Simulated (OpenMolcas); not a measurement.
# Multiconfigurational calculation, with input and output: Fe⁴⁺

System: Fe⁴⁺, among 4 point charges of −1 e at 2.12 Å, tetrahedron (Td), whose field is part of the energies.
Method: state-averaged SS-CASPT2, IPEA shift 0.25, imaginary shift 0.1 hartree, closed shells 3s 3p correlated, active space 4 electrons in the shell 3d, basis ANO-RCC-VTZP, DKH2 scalar Hamiltonian, spin-orbit coupling by RASSI with atomic mean-field integrals (OpenMolcas).

## Input file
```
&GATEWAY
Coord
1

Fe 0.0 0.0 0.0
Basis=ANO-RCC-VTZP
Group=NoSym
NoMove
AngMom=0.0 0.0 0.0
AMFI
XField
4 Angstrom 0
1.223983 1.223983 1.223983 -1.000000
1.223983 -1.223983 -1.223983 -1.000000
-1.223983 1.223983 -1.223983 -1.000000
-1.223983 -1.223983 1.223983 -1.000000
&SEWARD
&RASSCF
FileOrb=start.orb
Symmetry=1
Spin=5
nActEl=4 0 0
Inactive=9
Ras2=5
CIRoot=5 5 1
SDav=5
CIMx=300
Iter=120 100
PrWF=0.3
OrbListing=Nothing
MaxOrb=0
>>> COPY $Project.JobIph JOB001
&RASSCF
FileOrb=start.orb
Symmetry=1
Spin=3
nActEl=4 0 0
Inactive=9
Ras2=5
CIRoot=45 45 1
SDav=45
CIMx=300
Iter=120 100
PrWF=0.3
OrbListing=Nothing
MaxOrb=0
>>> COPY $Project.JobIph JOB002
&RASSCF
FileOrb=start.orb
Symmetry=1
Spin=1
nActEl=4 0 0
Inactive=9
Ras2=5
CIRoot=50 50 1
SDav=50
CIMx=300
Iter=120 100
PrWF=0.3
OrbListing=Nothing
MaxOrb=0
>>> COPY $Project.JobIph JOB003
&RASSI
NrOfJobIphs=3 5 45 50
1 2 3 4 5
1 2 3 4 5 6 7 8 9 10 11 12 13 14 15 16 17 18 19 20 21 22 23 24 25 26 27
28 29 30 31 32 33 34 35 36 37 38 39 40 41 42 43 44 45
1 2 3 4 5 6 7 8 9 10 11 12 13 14 15 16 17 18 19 20 21 22 23 24 25 26 27
28 29 30 31 32 33 34 35 36 37 38 39 40 41 42 43 44 45 46 47 48 49 50
IphNames
JOB001
JOB002
JOB003
EJob
SpinOrbit
DIPRint=1.0
SOCoupling=1000.0
Subsets=2
Property=9
'ANGMOM' 1 'ANGMOM' 2 'ANGMOM' 3 'MLTPL  1' 1 'MLTPL  1' 2 'MLTPL  1' 3
'AMFI' 1 'AMFI' 2 'AMFI' 3
SOProperty=3
'ANGMOM' 1 'ANGMOM' 2 'ANGMOM' 3
>>> COPY JOB001 $Project.JobIph
&CASPT2
Multistate=5 1 2 3 4 5
NoMult
Frozen=5
IPEA=0.25
Imaginary=0.1
MaxIter=60
WThr=0.0 0.3 0.05
PrWF=0.5
NoMix
>>> COPY JOB002 $Project.JobIph
&CASPT2
Multistate=45 1 2 3 4 5 6 7 8 9 10 11 12 13 14 15 16 17 18 19 20 21 22
23 24 25 26 27 28 29 30 31 32 33 34 35 36 37 38 39 40 41 42 43 44 45
NoMult
Frozen=5
IPEA=0.25
Imaginary=0.1
MaxIter=60
WThr=0.0 0.3 0.05
PrWF=0.5
NoMix
>>> COPY JOB003 $Project.JobIph
&CASPT2
Multistate=50 1 2 3 4 5 6 7 8 9 10 11 12 13 14 15 16 17 18 19 20 21 22
23 24 25 26 27 28 29 30 31 32 33 34 35 36 37 38 39 40 41 42 43 44 45 46
47 48 49 50
NoMult
Frozen=5
IPEA=0.25
Imaginary=0.1
MaxIter=60
WThr=0.0 0.3 0.05
PrWF=0.5
NoMix
```

The file start.orb holds starting orbitals from an earlier step. A driver script formed the levels outside the program, from RASSI's spin-orbit matrix and the CASPT2 energies (for multi-state variants, the effective Hamiltonian), averaged over the components of each term or state. The log and the time are those of the CASPT2 step.

Hardware: 1 thread of Arm Neoverse V1, 24 GiB of memory available, shared host.

Command:
```bash
OMP_NUM_THREADS=1 MOLCAS_MEM=1689 MOLCAS_PROJECT=a pymolcas a.inp > a.log  # once for each step of the input, in one work folder
```

## The program's output (extracts)
```
--- CASPT2 ---
Orbital specifications:
      -----------------------

      Symmetry species                           1
                                                 a
      Frozen orbitals                            5
      Inactive orbitals                          4
      Active orbitals                            5
      Secondary orbitals                        45
      Deleted orbitals                           0
      Number of basis functions                 59
Type of calculation                        SS-CASPT2
      Fock operator                              state-specific
      IPEA shift                                 0.25
      Real shift                                 0.00
      Imaginary shift                            0.10
      The input orbitals will be transformed to quasi-canonical
Reference energy:       -1271.4936854796
      E2 (Non-variational):      -0.3318453254
      Shift correction:          -0.0000496667
      E2 (Variational):          -0.3318949921
      Total energy:           -1271.8255804717
      Residual norm:              0.0000007358
      Reference weight:           0.96416
      Contributions to the CASPT2 correlation energy
      Active & Virtual Only:         -0.0408920700
      One Inactive Excited:          -0.1694872883
      Two Inactive Excited:          -0.1214659671
Reference energy:       -1271.4936854796
      E2 (Non-variational):      -0.3324458375
      Shift correction:          -0.0000501425
      E2 (Variational):          -0.3324959800
      Total energy:           -1271.8261814595
      Residual norm:              0.0000007659
      Reference weight:           0.96399
      Contributions to the CASPT2 correlation energy
      Active & Virtual Only:         -0.0409544234
      One Inactive Excited:          -0.1699894890
      Two Inactive Excited:          -0.1215019251
::    CASPT2 Root  1     Total energy:  -1271.82558047
::    CASPT2 Root  2     Total energy:  -1271.82618146
::    CASPT2 Root  3     Total energy:  -1271.82570129
::    CASPT2 Root  4     Total energy:  -1271.82378463
::    CASPT2 Root  5     Total energy:  -1271.82366599
--- CASPT2 ---
Orbital specifications:
      -----------------------

      Symmetry species                           1
                                                 a
      Frozen orbitals                            5
      Inactive orbitals                          4
      Active orbitals                            5
      Secondary orbitals                        45
      Deleted orbitals                           0
      Number of basis functions                 59
Type of calculation                        SS-CASPT2
      Fock operator                              state-specific
      IPEA shift                                 0.25
      Real shift                                 0.00
      Imaginary shift                            0.10
      The input orbitals will be transformed to quasi-canonical
Reference energy:       -1271.3725323257
      E2 (Non-variational):      -0.3391281525
      Shift correction:          -0.0000526200
      E2 (Variational):          -0.3391807725
      Total energy:           -1271.7117130982
      Residual norm:              0.0000004070
      Reference weight:           0.96305
      Contributions to the CASPT2 correlation energy
      Active & Virtual Only:         -0.0437202557
      One Inactive Excited:          -0.1793416692
      Two Inactive Excited:          -0.1160662276
Reference energy:       -1271.3725323257
      E2 (Non-variational):      -0.3390645209
      Shift correction:          -0.0000526027
      E2 (Variational):          -0.3391171237
      Total energy:           -1271.7116494494
      Residual norm:              0.0000004065
      Reference weight:           0.96306
      Contributions to the CASPT2 correlation energy
      Active & Virtual Only:         -0.0437073216
      One Inactive Excited:          -0.1793289981
      Two Inactive Excited:          -0.1160282013
::    CASPT2 Root  1     Total energy:  -1271.71171310
::    CASPT2 Root  2     Total energy:  -1271.71164945
::    CASPT2 Root  3     Total energy:  -1271.71168215
::    CASPT2 Root  4     Total energy:  -1271.71123656
::    CASPT2 Root  5     Total energy:  -1271.71120379
::    CASPT2 Root  6     Total energy:  -1271.71124842
::    CASPT2 Root  7     Total energy:  -1271.71066268
::    CASPT2 Root  8     Total energy:  -1271.71029552
::    CASPT2 Root  9     Total energy:  -1271.71059311
::    CASPT2 Root 10     Total energy:  -1271.71061720
::    CASPT2 Root 11     Total energy:  -1271.71053845
::    CASPT2 Root 12     Total energy:  -1271.70890599
::    CASPT2 Root 13     Total energy:  -1271.70892763
::    CASPT2 Root 14     Total energy:  -1271.70892559
::    CASPT2 Root 15     Total energy:  -1271.70263472
::    CASPT2 Root 16     Total energy:  -1271.70261176
::    CASPT2 Root 17     Total energy:  -1271.70311594
::    CASPT2 Root 18     Total energy:  -1271.70291684
::    CASPT2 Root 19     Total energy:  -1271.70275221
::    CASPT2 Root 20     Total energy:  -1271.70283836
::    CASPT2 Root 21     Total energy:  -1271.70153950
::    CASPT2 Root 22     Total energy:  -1271.68916732
::    CASPT2 Root 23     Total energy:  -1271.68899541
::    CASPT2 Root 24     Total energy:  -1271.68916701
::    CASPT2 Root 25     Total energy:  -1271.68788158
::    CASPT2 Root 26     Total energy:  -1271.68766406
::    CASPT2 Root 27     Total energy:  -1271.68744910
::    CASPT2 Root 28     Total energy:  -1271.68745050
::    CASPT2 Root 29     Total energy:  -1271.68755125
::    CASPT2 Root 30     Total energy:  -1271.68711534
--- CASPT2 ---
Orbital specifications:
      -----------------------

      Symmetry species                           1
                                                 a
      Frozen orbitals                            5
      Inactive orbitals                          4
      Active orbitals                            5
      Secondary orbitals                        45
      Deleted orbitals                           0
      Number of basis functions                 59
Type of calculation                        SS-CASPT2
      Fock operator                              state-specific
      IPEA shift                                 0.25
      Real shift                                 0.00
      Imaginary shift                            0.10
      The input orbitals will be transformed to quasi-canonical
Reference energy:       -1271.3127377314
      E2 (Non-variational):      -0.3402658497
      Shift correction:          -0.0000514056
      E2 (Variational):          -0.3403172553
      Total energy:           -1271.6530549867
      Residual norm:              0.0000001969
      Reference weight:           0.96332
      Contributions to the CASPT2 correlation energy
      Active & Virtual Only:         -0.0440049219
      One Inactive Excited:          -0.1837320563
      Two Inactive Excited:          -0.1125288716
Reference energy:       -1271.3122766822
      E2 (Non-variational):      -0.3410257580
      Shift correction:          -0.0000517013
      E2 (Variational):          -0.3410774592
      Total energy:           -1271.6533541414
      Residual norm:              0.0000002203
      Reference weight:           0.96314
      Contributions to the CASPT2 correlation energy
      Active & Virtual Only:         -0.0439739796
      One Inactive Excited:          -0.1844077234
      Two Inactive Excited:          -0.1126440550
::    CASPT2 Root  1     Total energy:  -1271.65305499
::    CASPT2 Root  2     Total energy:  -1271.65335414
::    CASPT2 Root  3     Total energy:  -1271.65336435
::    CASPT2 Root  4     Total energy:  -1271.65334846
::    CASPT2 Root  5     Total energy:  -1271.65381297
::    CASPT2 Root  6     Total energy:  -1271.65369168
::    CASPT2 Root  7     Total energy:  -1271.65365679
::    CASPT2 Root  8     Total energy:  -1271.65415029
::    CASPT2 Root  9     Total energy:  -1271.65185817
::    CASPT2 Root 10     Total energy:  -1271.65256363
::    CASPT2 Root 11     Total energy:  -1271.65256304
::    CASPT2 Root 12     Total energy:  -1271.65240872
::    CASPT2 Root 13     Total energy:  -1271.65248278
::    CASPT2 Root 14     Total energy:  -1271.65772972
::    CASPT2 Root 15     Total energy:  -1271.65703611
::    CASPT2 Root 16     Total energy:  -1271.65672764
::    CASPT2 Root 17     Total energy:  -1271.65726672
::    CASPT2 Root 18     Total energy:  -1271.65621555
::    CASPT2 Root 19     Total energy:  -1271.65632319
::    CASPT2 Root 20     Total energy:  -1271.65402113
::    CASPT2 Root 21     Total energy:  -1271.65400744
::    CASPT2 Root 22     Total energy:  -1271.65404832
::    CASPT2 Root 23     Total energy:  -1271.64197359
::    CASPT2 Root 24     Total energy:  -1271.61107413
::    CASPT2 Root 25     Total energy:  -1271.61127331
::    CASPT2 Root 26     Total energy:  -1271.61103812
::    CASPT2 Root 27     Total energy:  -1271.60892829
::    CASPT2 Root 28     Total energy:  -1271.60899596
::    CASPT2 Root 29     Total energy:  -1271.58282923
::    CASPT2 Root 30     Total energy:  -1271.58092031
```

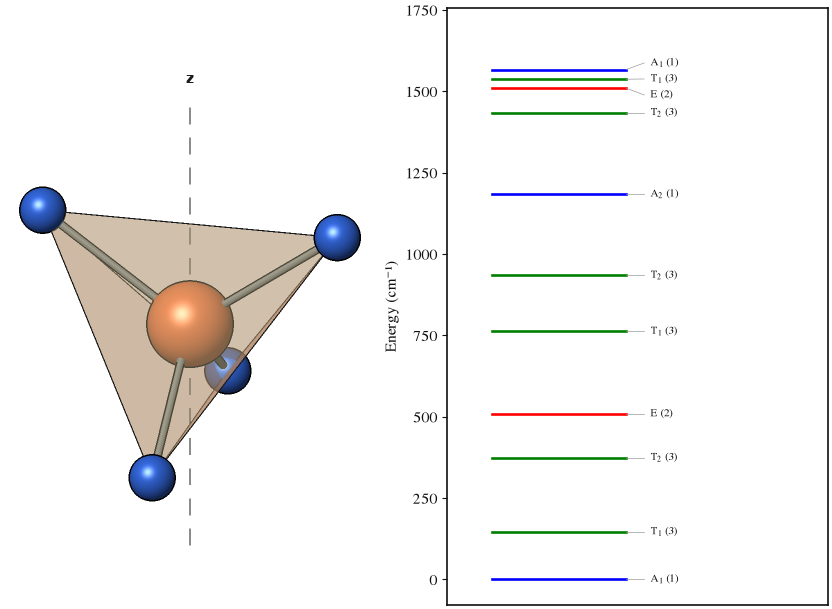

**Figure 1.** Fe⁴⁺ (3d⁴) among 4 point charges of −1 e at 2.12 Å, arranged as: tetrahedron (Td), with its levels. Labels give the representation in O, Td, D4 or D3 as the site allows (double group for half-integer spin) where it could be assigned and, in brackets, the degeneracy; spin-free states, where drawn, share the zero of the spin-orbit levels. The ground level is A₁, non-degenerate, 100 % from states of spin multiplicity 5. The next level lies at 146 cm⁻¹ (T₁).

## Summary

| quantity | value |
| --- | --- |
| outcome | converged; degenerate states are split by up to 236 cm⁻¹ |
| energy of the lowest spin-free term | −1271.82582 hartree |
| energy of the lowest spin-orbit level | −1271.82923 hartree |
| CASPT2 correlation energy | −0.3321 hartree |
| largest spread among components of a term | 236.2 cm⁻¹ |
| lowest reference weight | 0.951 |
| wall time | 24 s |

## Notes

The components of ³T2, which symmetry makes degenerate, are split by 236 cm⁻¹ in CASPT2, and those of 13 more by over 50 cm⁻¹. This is an artefact; the levels of such states rest on averages and are uncertain by about as much. Limits: point charges lack covalency, field too small at true ligand charges.
